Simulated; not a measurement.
## Ba_Al (−1) in a 54-atom cell of AlN (F-43m)

Wanted: the geometry of Ba_Al at charge −1 in AlN (F-43m), and the states that it brings. We take a cell of 54 host atoms with 1 Al taken out and 1 Ba put in.

Main program and level: unnamed code; plane-wave PAW DFT, r2SCAN; relaxation and single points of a defect supercell at fixed charge in a uniform background.

### 1. Set-up

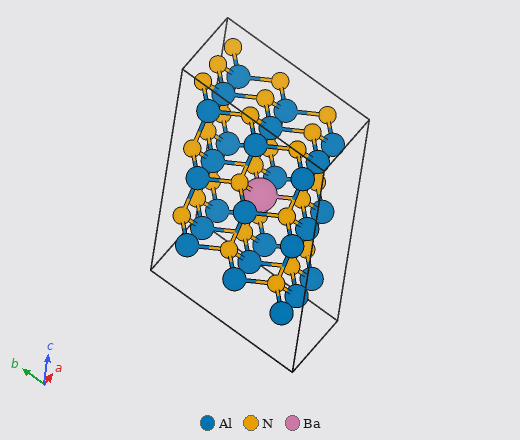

Start, viewed from a free direction; aluminium blue, nitrogen orange, barium pink.

The cell holds 54 atoms: 26 Al, 27 N and 1 Ba. Cell: a = 9.269 Å, b = 9.269 Å, c = 9.269 Å, α = 60.0°, β = 60.0°, γ = 60.0°. It derives from AlN (space group F-43m). Nearest the centre at fractional (0.333, 0.667, 0.667): Ba35 at 0.00 Å, N34 at 1.89 Å, N30 at 1.89 Å, N18 at 1.89 Å, N36 at 1.89 Å, Al23 at 3.09 Å, Al31 at 3.09 Å, Al5 at 3.09 Å. The cell carries charge −1.

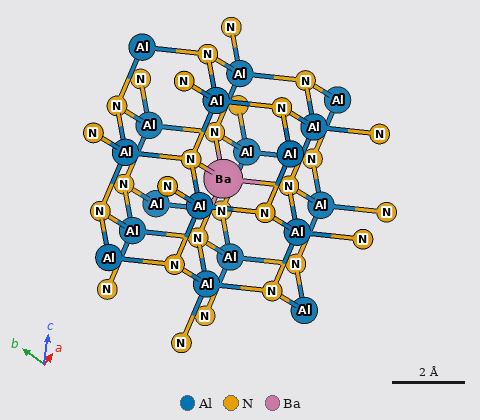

The atoms within 5 Å of the centre.

As a file:

```xyz
54
Lattice="0.0000 6.5542 6.5542 6.5542 0.0000 6.5542 6.5542 6.5542 0.0000" Properties=species:S:1:pos:R:3 pbc="T T T"
Al    0.0000    0.0000    0.0000
N     1.0924    1.0924    1.0924
Al    2.1847    2.1847    0.0000
N     3.2771    3.2771    1.0924
Al    4.3695    4.3695    0.0000
N     5.4618    5.4618    1.0924
Al    2.1847    0.0000    2.1847
N     3.2771    1.0924    3.2771
Al    4.3695    2.1847    2.1847
N     5.4618    3.2771    3.2771
Al    6.5542    4.3695    2.1847
N     7.6466    5.4618    3.2771
Al    4.3695    0.0000    4.3695
N     5.4618    1.0924    5.4618
Al    6.5542    2.1847    4.3695
N     7.6466    3.2771    5.4618
Al    8.7389    4.3695    4.3695
N     9.8313    5.4618    5.4618
Al    0.0000    2.1847    2.1847
N     1.0924    3.2771    3.2771
Al    2.1847    4.3695    2.1847
N     3.2771    5.4618    3.2771
Al    4.3695    6.5542    2.1847
N     5.4618    7.6466    3.2771
Al    2.1847    2.1847    4.3695
N     3.2771    3.2771    5.4618
Al    4.3695    4.3695    4.3695
N     5.4618    5.4618    5.4618
Al    6.5542    6.5542    4.3695
N     7.6466    7.6466    5.4618
Al    4.3695    2.1847    6.5542
N     5.4618    3.2771    7.6466
Al    6.5542    4.3695    6.5542
N     7.6466    5.4618    7.6466
Ba    8.7389    6.5542    6.5542
N     9.8313    7.6466    7.6466
Al    0.0000    4.3695    4.3695
N     1.0924    5.4618    5.4618
Al    2.1847    6.5542    4.3695
N     3.2771    7.6466    5.4618
Al    4.3695    8.7389    4.3695
N     5.4618    9.8313    5.4618
Al    2.1847    4.3695    6.5542
N     3.2771    5.4618    7.6466
Al    4.3695    6.5542    6.5542
N     5.4618    7.6466    7.6466
Al    6.5542    8.7389    6.5542
N     7.6466    9.8313    7.6466
Al    4.3695    4.3695    8.7389
N     5.4618    5.4618    9.8313
Al    6.5542    6.5542    8.7389
N     7.6466    7.6466    9.8313
Al    8.7389    8.7389    8.7389
N     9.8313    9.8313    9.8313
```

Screening for the image-charge correction: ε∞ = 4.64, ε0 = 8.51, computed on the host (DFPT, PBEsol, on the r2SCAN cell), and a cell off the functional's own equilibrium shifts the ionic part.

The cell's shortest repeat is 9.3 Å.

### 2. Relaxation, r2SCAN

Random displacements of about 0.05 Å break the site symmetry at the start, so that the relaxation can reach a distorted minimum if there is one. Forces are taken at one point at (¼, ¼, ¼). The cell holds 1 electron more than the neutral one, with a uniform background that keeps it neutral on the whole.

The input, qm1.relax/input.yaml:

```yaml
crystal:
  lattice:
    - [0.0, 6.55418986, 6.55418986]
    - [6.55418986, 0.0, 6.55418986]
    - [6.55418986, 6.55418986, 0.0]
  atoms:
    - { symbol: Al, position: [0.0, 0.0, 0.0] }
    - { symbol: "N", position: [0.08333333, 0.08333333, 0.08333333] }
    - { symbol: Al, position: [0.0, 0.0, 0.33333333] }
    - { symbol: "N", position: [0.08333333, 0.08333333, 0.41666667] }
    - { symbol: Al, position: [0.0, 0.0, 0.66666667] }
    - { symbol: "N", position: [0.08333333, 0.08333333, 0.75] }
    - { symbol: Al, position: [0.0, 0.33333333, 0.0] }
    - { symbol: "N", position: [0.08333333, 0.41666667, 0.08333333] }
    - { symbol: Al, position: [0.0, 0.33333333, 0.33333333] }
    - { symbol: "N", position: [0.08333333, 0.41666667, 0.41666667] }
    - { symbol: Al, position: [0.0, 0.33333333, 0.66666667] }
    - { symbol: "N", position: [0.08333333, 0.41666667, 0.75] }
    - { symbol: Al, position: [0.0, 0.66666667, 0.0] }
    - { symbol: "N", position: [0.08333333, 0.75, 0.08333333] }
    - { symbol: Al, position: [0.0, 0.66666667, 0.33333333] }
    - { symbol: "N", position: [0.08333333, 0.75, 0.41666667] }
    - { symbol: Al, position: [0.0, 0.66666667, 0.66666667] }
    - { symbol: "N", position: [0.08333333, 0.75, 0.75] }
    - { symbol: Al, position: [0.33333333, 0.0, 0.0] }
    - { symbol: "N", position: [0.41666667, 0.08333333, 0.08333333] }
    - { symbol: Al, position: [0.33333333, 0.0, 0.33333333] }
    - { symbol: "N", position: [0.41666667, 0.08333333, 0.41666667] }
    - { symbol: Al, position: [0.33333333, 0.0, 0.66666667] }
    - { symbol: "N", position: [0.41666667, 0.08333333, 0.75] }
    - { symbol: Al, position: [0.33333333, 0.33333333, 0.0] }
    - { symbol: "N", position: [0.41666667, 0.41666667, 0.08333333] }
    - { symbol: Al, position: [0.33333333, 0.33333333, 0.33333333] }
    - { symbol: "N", position: [0.41666667, 0.41666667, 0.41666667] }
    - { symbol: Al, position: [0.33333333, 0.33333333, 0.66666667] }
    - { symbol: "N", position: [0.41666667, 0.41666667, 0.75] }
    - { symbol: Al, position: [0.33333333, 0.66666667, 0.0] }
    - { symbol: "N", position: [0.41666667, 0.75, 0.08333333] }
    - { symbol: Al, position: [0.33333333, 0.66666667, 0.33333333] }
    - { symbol: "N", position: [0.41666667, 0.75, 0.41666667] }
    - { symbol: Ba, position: [0.33333333, 0.66666667, 0.66666667] }
    - { symbol: "N", position: [0.41666667, 0.75, 0.75] }
    - { symbol: Al, position: [0.66666667, 0.0, 0.0] }
    - { symbol: "N", position: [0.75, 0.08333333, 0.08333333] }
    - { symbol: Al, position: [0.66666667, 0.0, 0.33333333] }
    - { symbol: "N", position: [0.75, 0.08333333, 0.41666667] }
    - { symbol: Al, position: [0.66666667, 0.0, 0.66666667] }
    - { symbol: "N", position: [0.75, 0.08333333, 0.75] }
    - { symbol: Al, position: [0.66666667, 0.33333333, 0.0] }
    - { symbol: "N", position: [0.75, 0.41666667, 0.08333333] }
    - { symbol: Al, position: [0.66666667, 0.33333333, 0.33333333] }
    - { symbol: "N", position: [0.75, 0.41666667, 0.41666667] }
    - { symbol: Al, position: [0.66666667, 0.33333333, 0.66666667] }
    - { symbol: "N", position: [0.75, 0.41666667, 0.75] }
    - { symbol: Al, position: [0.66666667, 0.66666667, 0.0] }
    - { symbol: "N", position: [0.75, 0.75, 0.08333333] }
    - { symbol: Al, position: [0.66666667, 0.66666667, 0.33333333] }
    - { symbol: "N", position: [0.75, 0.75, 0.41666667] }
    - { symbol: Al, position: [0.66666667, 0.66666667, 0.66666667] }
    - { symbol: "N", position: [0.75, 0.75, 0.75] }
  host:
    repeats: [3, 3, 3]
    atoms:
      - { symbol: Al, position: [0.0, 0.0, 0.0] }
      - { symbol: "N", position: [0.25, 0.25, 0.25] }
total_charge: -1
basis:
  ecutwfc: 500
  xc_grid: 2
hamiltonian:
  xc: r2scan
  pseudopotentials: { kind: paw, paw: { folder: soft_1 } }
kpoints:
  mp_grid: { grid: [1, 1, 1], shift: [0.25, 0.25, 0.25] }
scf:
  occupations: { method: fixed }
  max_iter: 60
output:
  forces: true
  charged_corrections:
    epsilon: 4.64
    static_epsilon: 8.51
    defect_position: [0.333333, 0.666667, 0.666667]
relax:
  f_tol: 0.02
  max_steps: 80
  random_displacement: { amplitude: 0.05, seed: 8277 }
checkpoint:
  write: "../qm1.relax.run"
  compress: false
  write_wavefunctions: true
  write_every: 100000
```

Command:

```console
$ dft run input.yaml --threads 4 --pin off --max-ram 7536MiB --backend cpu --events-out ev --progress --plain --runs-dir out
```

Numbers of over 12 decimals in the logs are rounded to 6 here.

Output:

```text
[... repeated set-up lines and file paths are left out, and long positions are rounded to six places ...]
Engine: dft, aarch64-unknown-linux-gnu
Pseudopotentials: kind: paw
Pseudopotential: Al, paw, valence charge 3, recommended cutoff 500 eV (meta_gga), soft_1/Al.paw
Pseudopotential: N, paw, valence charge 5, recommended cutoff 500 eV (meta_gga), soft_1/N.paw
Pseudopotential: Ba, paw, valence charge 10, recommended cutoff 500 eV (meta_gga), soft_1/Ba.paw
Functional definition: r2SCAN
  parameter k0 = 0.174
  parameter k1 = 0.065
  parameter a1 = 4.9479
  exchange = r2scan_x(k0 = k0, k1 = k1, a1 = a1)
  correlation = r2scan_c
Crystal: 54 atoms, lattice volume = 563.102 Å³
Basis set: ecut = 500 eV, 14331 PW (Γ), exchange–correlation on 144×144×144 points (8 copies of the dense FFT grid, shifted against one another)
Bands: 166, of which v1, the nominal top of the filled ones, is band 112 counted from 1 (111 counted from 0)
Symmetry: 1 space group operations
k-points: 1
Non-local potential: Al, projectors of the file, l = 0: 2, l = 1: 2, l = 2: 1
Non-local potential: N, projectors of the file, l = 0: 2, l = 1: 2, l = 2: 1
Non-local potential: Ba, projectors of the file, l = 0: 3, l = 1: 2, l = 2: 2, l = 3: 2
PAW form: soft (Blöchl's): semilocal exchange-correlation on the pseudo side does not see the compensation charge
PAW frozen core: Al, regenerated for the run's functional (the file was generated under x = pbe(κ = 0.804, μ = 0.219515), c = pbe(β = 0.066725))
PAW frozen core: N, regenerated for the run's functional (the file was generated under x = pbe(κ = 0.804, μ = 0.219515), c = pbe(β = 0.066725))
PAW frozen core: Ba, regenerated for the run's functional (the file was generated under x = pbe(κ = 0.804, μ = 0.219515), c = pbe(β = 0.066725))
PAW one-centre angular grid: Al, 302 points (default); XC on 160 Gauss nodes
PAW one-centre angular grid: N, 302 points (default); XC on 160 Gauss nodes
PAW one-centre angular grid: Ba, 302 points (default); XC on 160 Gauss nodes
Initial density: superposition of atomic densities (chi_scale 0.1, normalization cell, long waves kept (reshape's long-wave potential 0.14 eV rms))
Initial wavefunctions: pseudopotential atomic-orbital guess
Functional: x = r2scan, c = r2scan; τ floored in thin density (d = 2e-4 eV/Å³)
SCF iter   1: F=—  HF=-30497.217109 eV  |F-HF|=—  |Δ(HF+E_count)|=         —  Δρ=1.36e-1  dr2=1.53e2  dr2_τ=1.56e1  ethr=3.10e-3  ⟨swp⟩=5.0  Hψ=573  notcnv=0  defer=50
preconditioner: auto → Resta (q_TF=auto, 2.340 Å⁻¹)  ε∞=3.4  [insulator: Δε(μ)=4.313 eV  Ē_g=15.145 eV  n_scr=112 (ndim 8)  ℏωp=23.3 eV  f_vac=0.000  ε∞_Penn≈3.4]
SCF iter   2: F=—  HF=-30459.614439 eV  |F-HF|=—  |Δ(HF+E_count)|=    3.76e1  Δρ=4.84e-2  dr2=1.33e1  dr2_τ=2.75e0  ethr=3.10e-3  ⟨swp⟩=4.0  Hψ=342  notcnv=0  defer=50
SCF iter   3: F=—  HF=-30460.969320 eV  |F-HF|=—  |Δ(HF+E_count)|=    1.35e0  Δρ=2.34e-2  dr2=2.06e0  dr2_τ=1.33e-1  ethr=3.10e-3  ⟨swp⟩=2.0  Hψ=224  notcnv=0  defer=50
SCF iter   4: F=—  HF=-30461.232076 eV  |F-HF|=—  |Δ(HF+E_count)|=   2.63e-1  Δρ=5.05e-3  dr2=1.49e-1  dr2_τ=1.99e-2  ethr=9.20e-4  ⟨swp⟩=3.0  Hψ=290  notcnv=0  defer=50
SCF iter   5: F=—  HF=-30461.229729 eV  |F-HF|=—  |Δ(HF+E_count)|=   2.35e-3  Δρ=1.73e-3  dr2=1.79e-2  dr2_τ=3.21e-3  ethr=6.66e-5  ⟨swp⟩=3.0  Hψ=231  notcnv=0  defer=52
SCF iter   6: F=—  HF=-30461.228549 eV  |F-HF|=—  |Δ(HF+E_count)|=   1.18e-3  Δρ=4.86e-4  dr2=9.61e-4  dr2_τ=1.26e-4  ethr=8.00e-6  ⟨swp⟩=2.0  Hψ=287  notcnv=0  defer=52
SCF iter   7: F=—  HF=-30461.228860 eV  |F-HF|=—  |Δ(HF+E_count)|=   3.12e-4  Δρ=1.31e-4  dr2=9.00e-5  dr2_τ=8.81e-6  ethr=4.29e-7  ⟨swp⟩=2.0  Hψ=227  notcnv=0  defer=52
SCF iter   8: F=—  HF=-30461.228885 eV  |F-HF|=—  |Δ(HF+E_count)|=   2.49e-5  Δρ=4.81e-5  dr2=1.24e-5  dr2_τ=2.03e-6  ethr=4.46e-9  ⟨swp⟩=5.0  Hψ=507  notcnv=0
SCF iter   9: F=-30461.228885 eV  HF=-30461.228884 eV  |F-HF|=4.92e-8  |Δ(HF+E_count)|=   7.27e-7  Δρ=8.27e-6  dr2=2.63e-7  dr2_τ=4.01e-8  ethr=4.46e-9  ⟨swp⟩=4.0  Hψ=398  notcnv=0
SCF 1 converged in 9 iterations: F = -30461.228885 eV  dr2 = 2.63e-7
  greatest PAW one-centre occupation: 0.963 electrons in one spin orbital (limit 2), on the Ba atom at site 34 (counted from 0), in its partial waves of l = 0
relax step   1: F+E_penalty+E_count = -30461.22888450 eV  Δ(F+E_penalty+E_count) = +0.000e0 eV  max|allowed force component| = 9.346e0 eV/Å  Δτ_max = 0.0000 Å  (9 SCF iters, dr2 threshold 1.00e-5 eV, accepted)
[... the SCF cycles and remarks between the steps are left out from here to the last step ...]
relax step   2: F+E_penalty+E_count = -30468.98610726 eV  Δ(F+E_penalty+E_count) = -7.757e0 eV  max|allowed force component| = 4.752e0 eV/Å  Δτ_max = 0.1949 Å  (6 SCF iters, dr2 threshold 1.00e-4 eV, accepted)
relax step   3: F+E_penalty+E_count = -30472.15664792 eV  Δ(F+E_penalty+E_count) = -3.171e0 eV  max|allowed force component| = 8.884e-1 eV/Å  Δτ_max = 0.1965 Å  (6 SCF iters, dr2 threshold 1.00e-4 eV, accepted)
relax step   4: F+E_penalty+E_count = -30472.40158256 eV  Δ(F+E_penalty+E_count) = -2.449e-1 eV  max|allowed force component| = 1.324e-1 eV/Å  Δτ_max = 0.0749 Å  (5 SCF iters, dr2 threshold 4.93e-5 eV, accepted)
relax step   5: F+E_penalty+E_count = -30472.40760035 eV  Δ(F+E_penalty+E_count) = -6.018e-3 eV  max|allowed force component| = 9.878e-2 eV/Å  Δτ_max = 0.0072 Å  (5 SCF iters, dr2 threshold 1.10e-6 eV, accepted)
relax step   6: F+E_penalty+E_count = -30472.40891257 eV  Δ(F+E_penalty+E_count) = -1.312e-3 eV  max|allowed force component| = 2.596e-2 eV/Å  Δτ_max = 0.0125 Å  (5 SCF iters, dr2 threshold 6.10e-7 eV, accepted)
SCF iter   1: F=—  HF=-30472.409303 eV  |F-HF|=—  |Δ(HF+E_count)|=         —  Δρ=1.11e-4  dr2=7.81e-5  dr2_τ=2.54e-4  ethr=5.80e-7  ⟨swp⟩=4.0  Hψ=324  notcnv=0  defer=51
SCF iter   2: F=—  HF=-30472.409053 eV  |F-HF|=—  |Δ(HF+E_count)|=   2.50e-4  Δρ=6.23e-5  dr2=2.24e-5  dr2_τ=4.85e-7  ethr=3.48e-8  ⟨swp⟩=2.0  Hψ=257  notcnv=0  defer=50
SCF iter   3: F=—  HF=-30472.409048 eV  |F-HF|=—  |Δ(HF+E_count)|=   4.42e-6  Δρ=1.77e-5  dr2=1.39e-6  dr2_τ=3.06e-7  ethr=1.00e-8  ⟨swp⟩=2.0  Hψ=202  notcnv=0  defer=50
SCF iter   4: F=—  HF=-30472.409048 eV  |F-HF|=—  |Δ(HF+E_count)|=   3.32e-8  Δρ=5.40e-6  dr2=1.25e-7  dr2_τ=1.08e-8  ethr=6.21e-10  ⟨swp⟩=2.0  Hψ=226  notcnv=0  defer=50
SCF iter   5: F=-30472.409048 eV  HF=-30472.409048 eV  |F-HF|=3.82e-9  |Δ(HF+E_count)|=   5.14e-8  Δρ=1.40e-6  dr2=1.18e-8  dr2_τ=1.60e-9  ethr=4.46e-11  ⟨swp⟩=4.0  Hψ=398  notcnv=0
SCF 7 converged in 5 iterations: F = -30472.409048 eV  dr2 = 1.18e-8
relax step   7: F+E_penalty+E_count = -30472.40904847 eV  Δ(F+E_penalty+E_count) = -1.359e-4 eV  max|allowed force component| = 4.223e-3 eV/Å  Δτ_max = 0.0018 Å  (5 SCF iters, accepted)
NSCF: frozen V_eff on 1 k-points
the band table was solved once a step of the walk had ended and its energy, with any forces and stress, was formed, with the checks that follow a solve (969 applications of the Hamiltonian). They found nothing against the state; [...]
iter 1 solved again at ethr=5.24e-12 eV; its pass at ethr=3.10e-3 eV (dr2=1.17e-8 eV) is discarded
SCF iter   1: F=—  HF=-30472.409048 eV  |F-HF|=—  |Δ(HF+E_count)|=         —  Δρ=1.40e-6  dr2=1.18e-8  dr2_τ=1.60e-9  ethr=5.24e-12  ⟨swp⟩=1.0  Hψ=461  notcnv=0
SCF iter   2: F=-30472.409048 eV  HF=-30472.409048 eV  |F-HF|=5.89e-10  |Δ(HF+E_count)|=  5.97e-10  Δρ=6.31e-7  dr2=2.52e-9  dr2_τ=2.25e-10  ethr=5.24e-12  ⟨swp⟩=3.0  Hψ=367  notcnv=0
SCF 8 converged in 2 iterations: F = -30472.409048 eV  dr2 = 2.52e-9
NSCF: frozen V_eff on 1 k-points
the band table was solved once a step of the walk had ended and its energy, with any forces and stress, was formed, with the checks that follow a solve (636 applications of the Hamiltonian). They found nothing against the state; [...]
SCF converged after 2 iterations
Free energy (F): -30472.409048 eV
Harris-Foulkes:  -30472.409048 eV  (|F-HF|=5.89e-10)
Internal energy: -30472.409048 eV  (E = F + TS)
E sigma→0 (E₀):  -30472.409048 eV
Fermi energy:    8.697141 eV
--- Per-component energies (eV) ---
  E_band       = 392.906509
  E_kinetic    = 4454.653784
  E_local      = -5852.443152  (includes V_loc(G=0)·N_el)
  E_nonlocal   = 1271.137112
  E_hartree    = 2186.464391
  E_xc         = -2768.295824
  E_vxc        = -3317.679992  (∫ρ·V_xc dr)
  E_paw        = -21092.229854  (= ΣΔE_a)
  E_vpaw       = -711.986375  (= ΣTr[D̂ρ^β])
  E_aug_tail   = -0.000117  (compensation charges beyond the density's cutoff)
  E_vtau       = 176.296435  (kinetic-family band-sum trace: ∫τ·v_τ [+ j·A + Jᵃ·Aᵃ] dr)
  E_ewald      = -8669.404747
  E_core_change = -2.290641  (= ΣΔE_core)
  E_smearing   = -0.000000  (= −TS)
  E_closure    = 0.000000  (closes the sum)
  E_deformation_potential = -18.002434  (in the stress; not in F)
  Σ components = -30472.409048   (vs F -30472.409048, Δ=0.00e0)
--- Forces (eV/Å), atoms counted from 1 ---
  atom   1  Al    -0.00148521     0.00156979     0.00009129
  atom   2  N      0.00066763     0.00058750    -0.00172231
  [... 2 atoms left out ...]
  atom   5  Al    -0.00007729     0.00305230    -0.00290112
  [... 7 atoms left out ...]
  atom  13  Al    -0.00282689    -0.00038728     0.00094410
  [... 4 atoms left out ...]
  atom  18  N      0.00309489    -0.00330111    -0.00271536
  [... 4 atoms left out ...]
  atom  23  Al    -0.00114814    -0.00113608     0.00070657
  [... 6 atoms left out ...]
  atom  30  N     -0.00102446     0.00190660    -0.00054956
  atom  31  Al    -0.00408920    -0.00033492     0.00231116
  [... 2 atoms left out ...]
  atom  34  N     -0.00109791    -0.00261260    -0.00147128
  atom  35  Ba    -0.00168397    -0.00222814    -0.00125748
  atom  36  N     -0.00097529     0.00097304    -0.00158436
  [... 16 atoms left out ...]
  atom  53  Al     0.00284205    -0.00270962    -0.00020735
  [... 1 atom left out ...]
  max |Σ_I F_I| component: 1.81e-2 eV/Å
--- Charged-cell corrections in eV (Makov–Payne, q = -1.000 e, ε = 8.510) ---
  F (periodic)     = -30472.409048  (uncorrected; the corrections below are reported, never added to it)
  E_corr1          = +0.295917  (monopole, q²α_M/2εL)
  F Makov-Payne    = -30472.113132  (F + E_corr1; no measured alignment; for a localised charge, not one spread in a band: unchecked)
  no potential alignment in this run, which stands beside a crystal: run the host's input off dft write-host-input, and read the two finished runs by dft place-levels (neither reads a slab, a wire or a sheet, whose cell leaves a vacuum)
--- Band table (eV) ---
  k-point 0: bands = ["-17.0808", "-8.4711", "-7.7782", "-7.4238", [... 158 left out ...] "18.8088", "18.8090", "18.8249", "18.9540"]
--- Relaxed structure (7 steps of the walk, 7 accepted, 0 SCFs on fresh bases) ---
  F+E_penalty+E_count = -30472.40904847 eV   max|allowed force component| = 4.223e-3 eV/Å
  atoms:
    - { symbol: Al, position: [-0.000120, 0.000253, -0.000992] }
    - { symbol: N, position: [0.083295, 0.084266, 0.083008] }
    [... 2 atoms left out ...]
    - { symbol: Al, position: [-0.008107, 0.004605, 0.668405] }
    [... 7 atoms left out ...]
    - { symbol: Al, position: [-0.008109, 0.669685, 0.003334] }
    [... 4 atoms left out ...]
    - { symbol: N, position: [0.026315, 0.770418, 0.769155] }
    [... 4 atoms left out ...]
    - { symbol: Al, position: [0.335104, 0.003226, 0.668270] }
    [... 6 atoms left out ...]
    - { symbol: N, position: [0.436040, 0.360639, 0.769165] }
    - { symbol: Al, position: [0.335084, 0.669547, 0.001968] }
    [... 2 atoms left out ...]
    - { symbol: N, position: [0.436092, 0.770420, 0.359352] }
    - { symbol: Ba, position: [0.331274, 0.665609, 0.664332] }
    - { symbol: N, position: [0.434206, 0.768640, 0.767363] }
    [... 16 atoms left out ...]
    - { symbol: Al, position: [0.668815, 0.669530, 0.668277] }
    [... 1 atom left out ...]
```

It took 59 s on 4 threads of Arm Neoverse V1, shared host; peak memory 1.2 GiB; 3.7 min of CPU time.

(Continued in part 2 of 2.)

[Logs are printed without paths, hosts, clocks, repeated set-up lines and the standing remarks that a program may print on its own settings, such as how far it seeks lower states.]

[Hosts, paths, dates, database ids (printed as entryN), source tags and the programs' standing remarks are cut or masked in the printed files.]

[A defect's name tells the site on which it was built; relaxed atoms can leave that site.]

[For some hosts the program warned that the k-mesh of the response run may be too coarse for force constants and the static dielectric constant; such warnings are not shown here.]
